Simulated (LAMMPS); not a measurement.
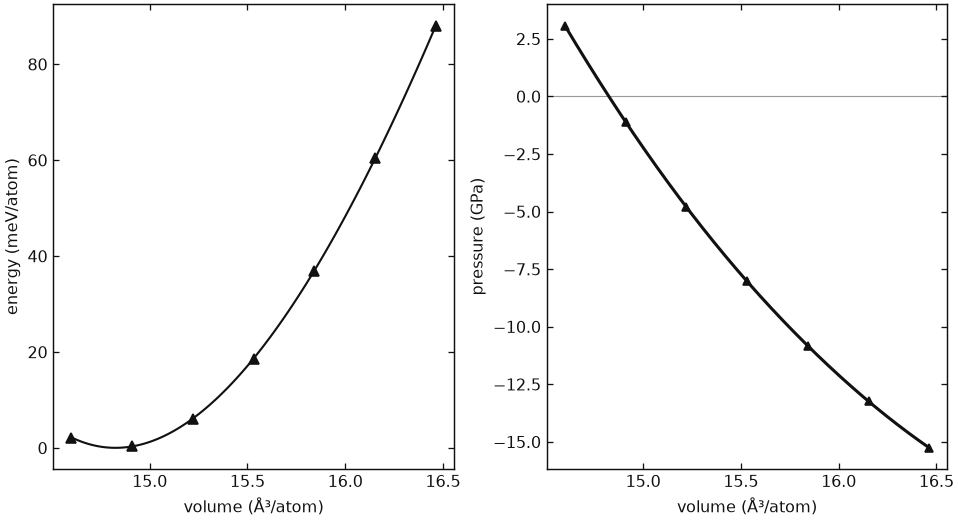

Plotted: energy and pressure against volume for Pd, space group P6_3/mmc (No. 194).

Cell as given: a = 2.784 Å, b = 2.784 Å, c = 4.629 Å, α = 90.00°, β = 90.00°, γ = 120.00°; 2 atoms.

Method: interatomic potential or force field; energies at scaled volumes of the given cell, shape and fractions fixed unless a setting frees them, counted from the fit's minimum, third-order Birch-Murnaghan fit (LAMMPS 22 Jul 2025 update 4).

```csv
setting,value
method,EAM
potentials,Zhou04_create_eam
```

> What equilibrium volume and bulk modulus follow from the curve?

A third-order Birch–Murnaghan fit gives V0 = 14.82 Å³/atom, B0 = 197 GPa and B′ = 5.7.

> How does the pressure vary with volume?

It falls from 3.08 GPa at volume 14.60 Å³/atom to −15.26 GPa at 16.46 Å³/atom, and changes sign near 14.83 Å³/atom.

Keep in mind: shape and atomic fractions are frozen while scaling, which makes layered, chain and framework solids too stiff.

The LAMMPS run behind this needed 0.13 s of wall time on one thread of Arm Neoverse N1. The host was shared with other jobs, which can slow a run.
